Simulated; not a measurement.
**Field-gradient calculation of CO₂**

- system: CO₂ (Pa-3, 12 atoms in the cell)
- method: DFT, PBE, plane-wave PAW, default files, scalar-relativistic, frozen cores, no spin polarisation

Its volume is 1.06 times that of the source entry. It belongs to a series of runs on one base structure; here: volume scaled by 1.06. Figures and captions count atoms from 1; the log counts them from 0 in places.

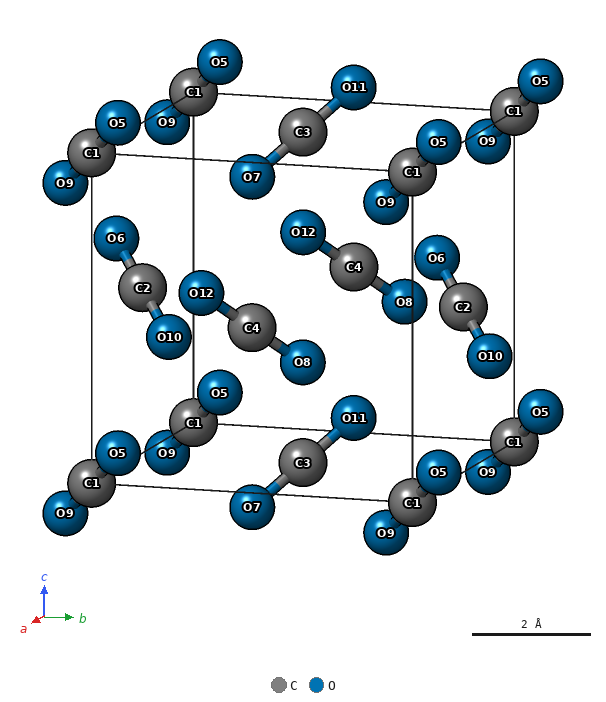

The structure as given in the input (ball-and-stick view of the cell of the calculation, seen slightly off an axis; atoms are numbered from 1 in the order of the input). Near neighbours in the crystal (not all of them lie inside the picture): C has 2 O at 1.19 Å; O has 1 C at 1.19 Å.

## Key numbers

| quantity | value |
| --- | --- |
| outcome | converged |
| space group (tolerance 0.01 Å) | Pa-3 (205) |
| electrons treated | 64 |
| free energy | −5539.4668 eV |
| Fermi energy | 0.784 eV |
| gap on the k-point mesh | 6.54 eV |
| pressure | −4.84 GPa |
| field gradient V_zz (10²¹ V/m²) | C −2.62, C −2.62, C −2.62, C −2.62, O 8.52, O 8.52, O 8.52, O 8.52 (the first 8 of 12 sites) |
| largest force (length of the vector), held atoms and coordinates included | 2.126 eV/Å |
| hardware | 1 thread of Intel Xeon (Sapphire Rapids), 64 GiB of memory available, shared host |
| wall time | 4.8 s |
| peak memory | 0.46 GiB |

## Input
```yaml
crystal:
  lattice:
    - [5.730224062, 0.0, 0.0]
    - [0.0, 5.730224062, 0.0]
    - [0.0, 0.0, 5.730224062]
  atoms:
    - { symbol: C, position: [0.0, 0.0, 0.0] }
    - { symbol: C, position: [0.5, 0.0, 0.5] }
    - { symbol: C, position: [0.5, 0.5, 0.0] }
    - { symbol: C, position: [0.0, 0.5, 0.5] }
    - { symbol: O, position: [0.1200165072, 0.1200165072, 0.1200165072] }
    - { symbol: O, position: [0.3799834928, 0.8799834928, 0.6200165072] }
    - { symbol: O, position: [0.6200165072, 0.3799834928, 0.8799834928] }
    - { symbol: O, position: [0.8799834928, 0.6200165072, 0.3799834928] }
    - { symbol: O, position: [0.8799834928, 0.8799834928, 0.8799834928] }
    - { symbol: O, position: [0.6200165072, 0.1200165072, 0.3799834928] }
    - { symbol: O, position: [0.3799834928, 0.6200165072, 0.1200165072] }
    - { symbol: O, position: [0.1200165072, 0.3799834928, 0.6200165072] }
kpoints:
  mp_grid: { grid: [4, 4, 4] }
scf:
  occupations: { method: fermi_dirac, width: 0.02 }
hamiltonian:
  xc: pbe
  pseudopotentials: { kind: paw, frozen_core: stored }
output:
  forces: true
  stress: true
  populations: true
  efg: { quadrupole_moments_barn: { O: -0.02558 } }
  write_density: true
  write_potential: true
  elf: true
  volumetric_format: npy
```

Command:
```bash
dft run input.yaml --threads 1 --pin off --max-ram 3072MiB --backend cpu --events-out ev --progress --plain --runs-dir out
```

## Log
```
Engine: dft, x86_64-unknown-linux-gnu
Pseudopotentials: kind: paw
Pseudopotential: C, paw, valence charge 4, recommended cutoff 420 eV (normal), C.paw
Pseudopotential: O, paw, valence charge 6, recommended cutoff 420 eV (normal), O.paw
Functional definition: PBE
  parameter kappa = 0.804
  parameter beta = 0.06672455060314922
  exchange = pbe_x(kappa = kappa, mu = beta*pi^2/3)
  correlation = pbe_c(beta = beta)
Crystal: 12 atoms, lattice volume = 188.155 Å³
Basis set: ecut = 420 eV, 3743 PW (Γ), exchange–correlation on 80×80×80 points (8 copies of the dense FFT grid, shifted against one another)
Bands: 44, of which v1, the nominal top of the filled ones, is band 32 counted from 1 (31 counted from 0)
Symmetry: 24 space group operations
Space group: Pa-3 (ITA 205), of the structure as read, at distance tolerance 5.7e-5 Å
k-points: 11 of 64
Non-local potential: C, projectors of the file, l = 0: 2, l = 1: 2, l = 2: 1
Non-local potential: O, projectors of the file, l = 0: 2, l = 1: 2, l = 2: 1
PAW form: soft (Blöchl's): semilocal exchange-correlation on the pseudo side does not see the compensation charge
PAW one-centre angular grid: C, 110 points (default); XC on 64 Gauss nodes
PAW one-centre angular grid: O, 110 points (default); XC on 64 Gauss nodes
Initial density: superposition of atomic densities (neutral atoms: chi_scale 0, normalization atom), corrected by the library's trained network
Initial wavefunctions: pseudopotential atomic-orbital guess
Functional: x = pbe(κ = 0.804, μ = 0.2195149727645171), c = pbe(β = 0.06672455060314922)
SCF iter   1: F=—  HF=-5539.465353 eV  |F-HF|=—  |Δ(HF+E_count)|=         —  Δρ=5.33e-3  dr2=2.91e-2  ethr=1.77e-3  ⟨swp⟩=7.3  Hψ=2120  notcnv=0
preconditioner: auto → Resta (q_TF=auto, 2.279 Å⁻¹)  ε∞=3.0  [insulator: Δε(μ)=6.499 eV  Ē_g=15.442 eV  σ=0.020 eV  W_gap=1.00  n_scr=32 (ndim 8)  ℏωp=21.7 eV  f_vac=0.196  D(μ)=0.00/eV (n_scr^D=0)  ε∞_Penn≈3.0]
SCF iter   2: F=—  HF=-5539.464919 eV  |F-HF|=—  |Δ(HF+E_count)|=   4.34e-4  Δρ=2.19e-3  dr2=3.95e-3  ethr=4.55e-5  ⟨swp⟩=2.0  Hψ=958  notcnv=0  defer=54
SCF iter   3: F=—  HF=-5539.465747 eV  |F-HF|=—  |Δ(HF+E_count)|=   8.29e-4  Δρ=1.14e-3  dr2=9.70e-4  ethr=6.18e-6  ⟨swp⟩=2.7  Hψ=834  notcnv=0  defer=54
SCF iter   4: F=—  HF=-5539.466633 eV  |F-HF|=—  |Δ(HF+E_count)|=   8.85e-4  Δρ=2.38e-4  dr2=8.00e-5  ethr=1.52e-6  ⟨swp⟩=2.4  Hψ=583  notcnv=0  defer=54
SCF iter   5: F=—  HF=-5539.466752 eV  |F-HF|=—  |Δ(HF+E_count)|=   1.19e-4  Δρ=3.77e-5  dr2=3.44e-6  ethr=1.25e-7  ⟨swp⟩=2.7  Hψ=790  notcnv=0  defer=54
SCF iter   6: F=—  HF=-5539.466757 eV  |F-HF|=—  |Δ(HF+E_count)|=   4.58e-6  Δρ=9.37e-6  dr2=1.60e-7  ethr=5.38e-9  ⟨swp⟩=2.1  Hψ=613  notcnv=0  defer=54
SCF iter   7: F=-5539.466757 eV  HF=-5539.466757 eV  |F-HF|=8.14e-9  |Δ(HF+E_count)|=   2.66e-7  Δρ=1.32e-6  dr2=2.92e-9  ethr=1.56e-10  ⟨swp⟩=12.8  Hψ=3273  notcnv=0
SCF 1 converged in 7 iterations: F = -5539.466757 eV  dr2 = 2.92e-9
  greatest PAW one-centre occupation: 0.882 electrons in one spin orbital (limit 2), on the O atom at site 11 (counted from 0), in its partial waves of l = 0
SCF converged after 7 iterations
Free energy (F): -5539.466757 eV
Harris-Foulkes:  -5539.466757 eV  (|F-HF|=8.14e-9)
Internal energy: -5539.466757 eV  (E = F + TS)
E sigma→0 (E₀):  -5539.466757 eV
Fermi energy:    0.784294 eV
--- Per-component energies (eV) ---
  E_band       = -611.039505
  E_kinetic    = 1729.877988
  E_local      = -4858.833047  (includes V_loc(G=0)·N_el)
  E_nonlocal   = 496.341157
  E_hartree    = 1649.420645
  E_xc         = -763.928406
  E_vxc        = -965.372602  (∫ρ·V_xc dr)
  E_paw        = -1660.763215  (= ΣΔE_a)
  E_vpaw       = -311.911775  (= ΣTr[D̂ρ^β])
  E_aug_tail   = 0.019439  (compensation charges beyond the density's cutoff)
  E_ewald      = -2131.601318
  E_smearing   = -0.000000  (= −TS)
  E_closure    = 0.000000  (closes the sum)
  Σ components = -5539.466757   (vs F -5539.466757, Δ=0.00e0)
--- Forces (eV/Å), atoms counted from 1 ---
  atom   1  C      0.00000000     0.00000000     0.00000000
  atom   2  C      0.00000000     0.00000000     0.00000000
  atom   3  C     -0.00000000    -0.00000000    -0.00000000
  atom   4  C     -0.00000000    -0.00000000     0.00000000
  atom   5  O     -1.22716592    -1.22716592    -1.22716592
  atom   6  O      1.22716592     1.22716592    -1.22716592
  atom   7  O     -1.22716592     1.22716592     1.22716592
  atom   8  O      1.22716592    -1.22716592     1.22716592
  atom   9  O      1.22716592     1.22716592     1.22716592
  atom  10  O     -1.22716592    -1.22716592     1.22716592
  atom  11  O      1.22716592    -1.22716592    -1.22716592
  atom  12  O     -1.22716592     1.22716592    -1.22716592
  max |Σ_I F_I| component: 1.33e-15 eV/Å
--- Stress (GPa, compression-positive) ---
       -4.836126       0.000000       0.000000
        0.000000      -4.836126       0.000000
        0.000000       0.000000      -4.836126
  P = ⅓ Tr σ = -4.8361 GPa (-48.361 kbar)
--- PAW observables at the nuclei: V_zz in 10²¹ V/m², potentials from the cell's mean, atoms counted from 1 ---
  atom   1  C  V_zz =    -2.623759   η = 0.0000   by run symmetry: allowed
            electrostatic potential = -403.837626 V   contact ρ = none
  atom   2  C  V_zz =    -2.623759   η = 0.0000   by run symmetry: allowed
            electrostatic potential = -403.837626 V   contact ρ = none
  atom   3  C  V_zz =    -2.623759   η = 0.0000   by run symmetry: allowed
            electrostatic potential = -403.837626 V   contact ρ = none
  atom   4  C  V_zz =    -2.623759   η = 0.0000   by run symmetry: allowed
            electrostatic potential = -403.837626 V   contact ρ = none
  atom   5  O  V_zz =    +8.522587   η = 0.0000   by run symmetry: allowed   C_q = -5.2714 MHz
            electrostatic potential = -613.257024 V   contact ρ = none
  atom   6  O  V_zz =    +8.522587   η = 0.0000   by run symmetry: allowed   C_q = -5.2714 MHz
            electrostatic potential = -613.257024 V   contact ρ = none
  atom   7  O  V_zz =    +8.522587   η = 0.0000   by run symmetry: allowed   C_q = -5.2714 MHz
            electrostatic potential = -613.257024 V   contact ρ = none
  atom   8  O  V_zz =    +8.522587   η = 0.0000   by run symmetry: allowed   C_q = -5.2714 MHz
            electrostatic potential = -613.257024 V   contact ρ = none
  atom   9  O  V_zz =    +8.522587   η = 0.0000   by run symmetry: allowed   C_q = -5.2714 MHz
            electrostatic potential = -613.257024 V   contact ρ = none
  atom  10  O  V_zz =    +8.522587   η = 0.0000   by run symmetry: allowed   C_q = -5.2714 MHz
            electrostatic potential = -613.257024 V   contact ρ = none
  atom  11  O  V_zz =    +8.522587   η = 0.0000   by run symmetry: allowed   C_q = -5.2714 MHz
            electrostatic potential = -613.257024 V   contact ρ = none
  atom  12  O  V_zz =    +8.522587   η = 0.0000   by run symmetry: allowed   C_q = -5.2714 MHz
            electrostatic potential = -613.257024 V   contact ρ = none
--- Band table (eV; the first three rows and the last of 11) ---
  k-point 0: bands = ["-22.6989", "-22.5165", "-22.5165", "-22.5165", "-21.5961", "-21.5961", "-21.5961", "-21.5475", "-7.8470", "-7.8470", "-7.8470", "-7.6567", "-6.9816", "-6.9816", "-6.9816", "-6.3732", "-6.2183", "-6.2183", "-6.1379", "-6.1379", "-6.1379", "-5.7174", "-5.7174", "-5.7174", "-3.1614", "-3.1614", "-3.1614", "-2.6760", "-2.6760", "-2.6760", "-2.5026", "-2.5026", "4.0375", "5.1705", "5.1705", "5.1705", "5.4116", "5.4116", "5.9149", "5.9149", "5.9149", "7.8986", "7.8986", "7.8986"]
  k-point 1: bands = ["-22.6735", "-22.5447", "-22.5163", "-22.5163", "-21.5948", "-21.5946", "-21.5890", "-21.5547", "-7.8735", "-7.8691", "-7.8649", "-7.7361", "-6.8700", "-6.8634", "-6.8410", "-6.4308", "-6.2379", "-6.2010", "-6.1721", "-6.1523", "-6.1020", "-5.8460", "-5.7950", "-5.7735", "-3.0733", "-3.0689", "-3.0592", "-2.7076", "-2.7054", "-2.6395", "-2.5907", "-2.5187", "4.4276", "5.1262", "5.2467", "5.2700", "5.2877", "5.4496", "5.7977", "5.8330", "5.8490", "6.9822", "8.1324", "8.1341"]
  k-point 2: bands = ["-22.6106", "-22.6106", "-22.5162", "-22.5162", "-21.5934", "-21.5934", "-21.5719", "-21.5719", "-7.8938", "-7.8938", "-7.8413", "-7.8413", "-6.6987", "-6.6987", "-6.6329", "-6.6329", "-6.2287", "-6.2287", "-6.2063", "-6.2063", "-5.9744", "-5.9744", "-5.8923", "-5.8923", "-2.9522", "-2.9522", "-2.8183", "-2.8183", "-2.7666", "-2.7666", "-2.5692", "-2.5692", "5.1298", "5.1298", "5.3315", "5.3315", "5.5614", "5.5614", "5.5845", "5.5845", "5.7361", "5.7361", "8.4092", "8.4092"]
  k-point 10: bands = ["-22.5616", "-22.5616", "-22.5616", "-22.5616", "-21.5850", "-21.5850", "-21.5850", "-21.5850", "-7.7970", "-7.7970", "-7.7970", "-7.7970", "-7.0055", "-7.0055", "-7.0055", "-7.0055", "-6.0046", "-6.0046", "-6.0046", "-6.0046", "-5.8428", "-5.8428", "-5.8428", "-5.8428", "-2.7921", "-2.7921", "-2.7921", "-2.7921", "-2.7819", "-2.7819", "-2.7819", "-2.7819", "5.1180", "5.1180", "5.1180", "5.1180", "5.9225", "5.9225", "5.9225", "5.9225", "6.7846", "6.7846", "6.7846", "6.7846"]
--- Löwdin populations: 12 sites ---
  site symbol       q [e]
     0      C      3.2325
     1      C      3.2325
     2      C      3.2325
     3      C      3.2325
     4      O      6.2731
     5      O      6.2731
     6      O      6.2731
     7      O      6.2731
     8      O      6.2731
     9      O      6.2731
    10      O      6.2731
    11      O      6.2731
  spilling = 0.013824 (of n_electrons = 64.000000)
```

## File populations.tsv
```
# site	symbol	l	j	q
# orbitals = lowdin
# n_electrons = 64.000000
# spilling = 0.013824
0	C	0_2S	-	0.772375
0	C	1_2P	-	2.460147
1	C	0_2S	-	0.772375
1	C	1_2P	-	2.460147
2	C	0_2S	-	0.772375
2	C	1_2P	-	2.460147
3	C	0_2S	-	0.772375
3	C	1_2P	-	2.460147
4	O	0_2S	-	1.664682
4	O	1_2P	-	4.608464
5	O	0_2S	-	1.664682
5	O	1_2P	-	4.608464
6	O	0_2S	-	1.664682
6	O	1_2P	-	4.608464
7	O	0_2S	-	1.664682
7	O	1_2P	-	4.608464
8	O	0_2S	-	1.664682
8	O	1_2P	-	4.608464
9	O	0_2S	-	1.664682
9	O	1_2P	-	4.608464
10	O	0_2S	-	1.664682
10	O	1_2P	-	4.608464
11	O	0_2S	-	1.664682
11	O	1_2P	-	4.608464
```

## File rho_z.tsv
```
# z_ang	rho[e/angstrom^3]
# format = dft-planar-average/11
# lattice	5.730224062	0.000000000	0.000000000
# lattice	0.000000000	5.730224062	0.000000000
# lattice	0.000000000	0.000000000	5.730224062
# sites	12
# site	6	0.000000000	0.000000000	0.000000000
# site	6	2.865112031	0.000000000	2.865112031
# site	6	2.865112031	2.865112031	0.000000000
# site	6	0.000000000	2.865112031	2.865112031
# site	8	0.687721477	0.687721477	0.687721477
# site	8	2.177390554	5.042502585	3.552833508
# site	8	3.552833508	2.177390554	5.042502585
# site	8	5.042502585	3.552833508	2.177390554
# site	8	5.042502585	5.042502585	5.042502585
# site	8	3.552833508	0.687721477	2.177390554
# site	8	2.177390554	3.552833508	0.687721477
# site	8	0.687721477	2.177390554	3.552833508
0.000000	3.258455e-1
0.143256	3.424901e-1
0.286511	3.876269e-1
0.429767	4.404379e-1
0.573022	4.714795e-1
0.716278	4.608596e-1
0.859534	4.027755e-1
1.002789	3.091348e-1
1.146045	2.124646e-1
1.289300	1.478067e-1
1.432556	1.269198e-1
1.575812	1.478067e-1
1.719067	2.124646e-1
1.862323	3.091348e-1
2.005578	4.027755e-1
2.148834	4.608596e-1
2.292090	4.714795e-1
2.435345	4.404379e-1
2.578601	3.876269e-1
2.721856	3.424901e-1
2.865112	3.258455e-1
3.008368	3.424901e-1
3.151623	3.876269e-1
3.294879	4.404379e-1
3.438134	4.714795e-1
3.581390	4.608596e-1
3.724646	4.027755e-1
3.867901	3.091348e-1
4.011157	2.124646e-1
4.154412	1.478067e-1
4.297668	1.269198e-1
4.440924	1.478067e-1
4.584179	2.124646e-1
4.727435	3.091348e-1
4.870690	4.027755e-1
5.013946	4.608596e-1
5.157202	4.714795e-1
5.300457	4.404379e-1
5.443713	3.876269e-1
5.586968	3.424901e-1
```

## File v_z.tsv
```
# z_ang	v_es[eV]	v_tot[eV]
# format = dft-planar-average/11
# xc	pbe
# density_cutoff_ev	1680
# datasets	C=:simpson_from_first_knot:soft	O=:simpson_from_first_knot:soft
# lattice	5.730224062	0.000000000	0.000000000
# lattice	0.000000000	5.730224062	0.000000000
# lattice	0.000000000	0.000000000	5.730224062
# sites	12
# site	6	0.000000000	0.000000000	0.000000000
# site	6	2.865112031	0.000000000	2.865112031
# site	6	2.865112031	2.865112031	0.000000000
# site	6	0.000000000	2.865112031	2.865112031
# site	8	0.687721477	0.687721477	0.687721477
# site	8	2.177390554	5.042502585	3.552833508
# site	8	3.552833508	2.177390554	5.042502585
# site	8	5.042502585	3.552833508	2.177390554
# site	8	5.042502585	5.042502585	5.042502585
# site	8	3.552833508	0.687721477	2.177390554
# site	8	2.177390554	3.552833508	0.687721477
# site	8	0.687721477	2.177390554	3.552833508
0.000000	-1.093180e0	-9.341685e0
0.143256	-1.256197e0	-9.479937e0
0.286511	-1.182304e0	-9.342621e0
0.429767	-7.206566e-1	-8.784799e0
0.573022	-8.809209e-2	-7.987469e0
0.716278	6.151847e-1	-7.060505e0
0.859534	1.461857e0	-5.960351e0
1.002789	2.514379e0	-4.636350e0
1.146045	3.620023e0	-3.266891e0
1.289300	4.659969e0	-2.010393e0
1.432556	5.159119e0	-1.424068e0
1.575812	4.659969e0	-2.010393e0
1.719067	3.620023e0	-3.266891e0
1.862323	2.514379e0	-4.636350e0
2.005578	1.461857e0	-5.960351e0
2.148834	6.151847e-1	-7.060505e0
2.292090	-8.809209e-2	-7.987469e0
2.435345	-7.206566e-1	-8.784799e0
2.578601	-1.182304e0	-9.342621e0
2.721856	-1.256197e0	-9.479937e0
2.865112	-1.093180e0	-9.341685e0
3.008368	-1.256197e0	-9.479937e0
3.151623	-1.182304e0	-9.342621e0
3.294879	-7.206566e-1	-8.784799e0
3.438134	-8.809209e-2	-7.987469e0
3.581390	6.151847e-1	-7.060505e0
3.724646	1.461857e0	-5.960351e0
3.867901	2.514379e0	-4.636350e0
4.011157	3.620023e0	-3.266891e0
4.154412	4.659969e0	-2.010393e0
4.297668	5.159119e0	-1.424068e0
4.440924	4.659969e0	-2.010393e0
4.584179	3.620023e0	-3.266891e0
4.727435	2.514379e0	-4.636350e0
4.870690	1.461857e0	-5.960351e0
5.013946	6.151847e-1	-7.060505e0
5.157202	-8.809209e-2	-7.987469e0
5.300457	-7.206566e-1	-8.784799e0
5.443713	-1.182304e0	-9.342621e0
5.586968	-1.256197e0	-9.479937e0
```

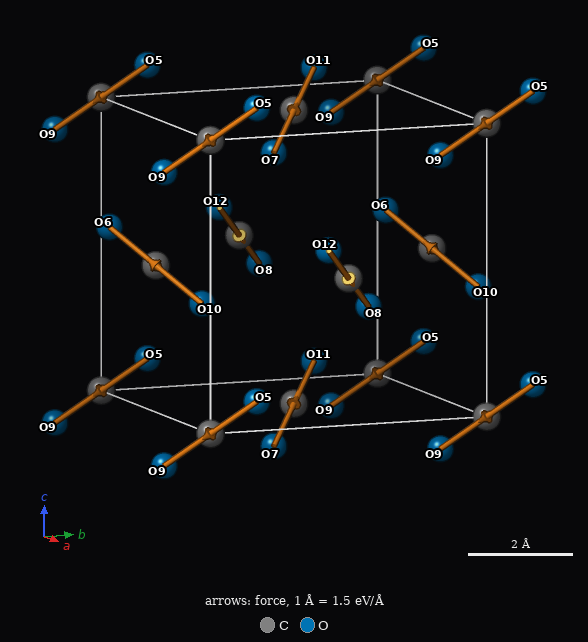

Forces on the atoms as orange arrows (ball-and-stick view of the cell of the calculation, seen slightly off an axis; atoms are numbered from 1 in the order of the input). The largest act on all 8 O atoms (2.13 eV/Å). The geometry is not a stationary point of this energy.

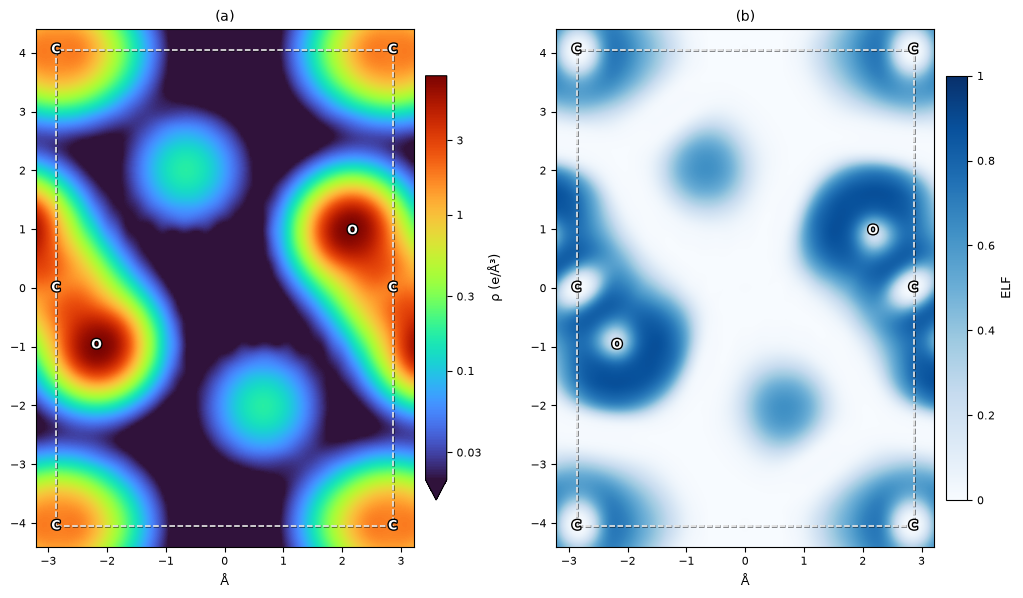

(a) valence electron density; (b) electron localisation function on the (011) plane of the conventional cell. The plane passes through C and O nuclei. C–O (1.19 Å): ρ is about 3.4 e/Å³ halfway; the ELF peaks at about 0.80 between the atoms (inside overlapping PAW spheres, so only a guide); a double or triple bond. Away from the nuclei the density in this plane falls to 0.002 e/Å³ at its lowest. Core electrons are frozen (PAW), so the fields are smoothed inside the atomic spheres.

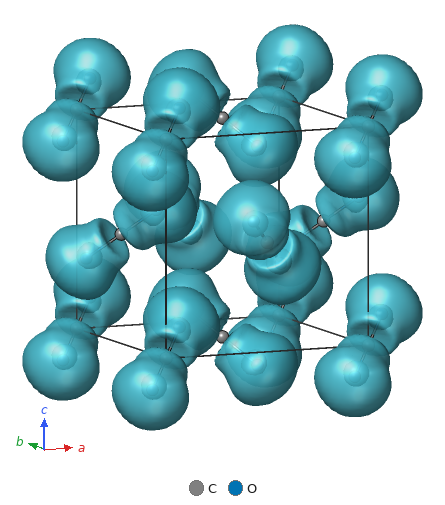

Isosurface of the ELF at 0.65 (cyan), seen slightly off an axis. Only the valence region is drawn (cores and ρ < 0.01 e/Å³ removed). Sticks mark near contacts. The outline is the cell set on symmetry axes. Profiles from the grid: C–O (1.19 Å): the ELF peaks at about 0.80 between the atoms (inside overlapping PAW spheres, so only a guide) (a double or triple bond).
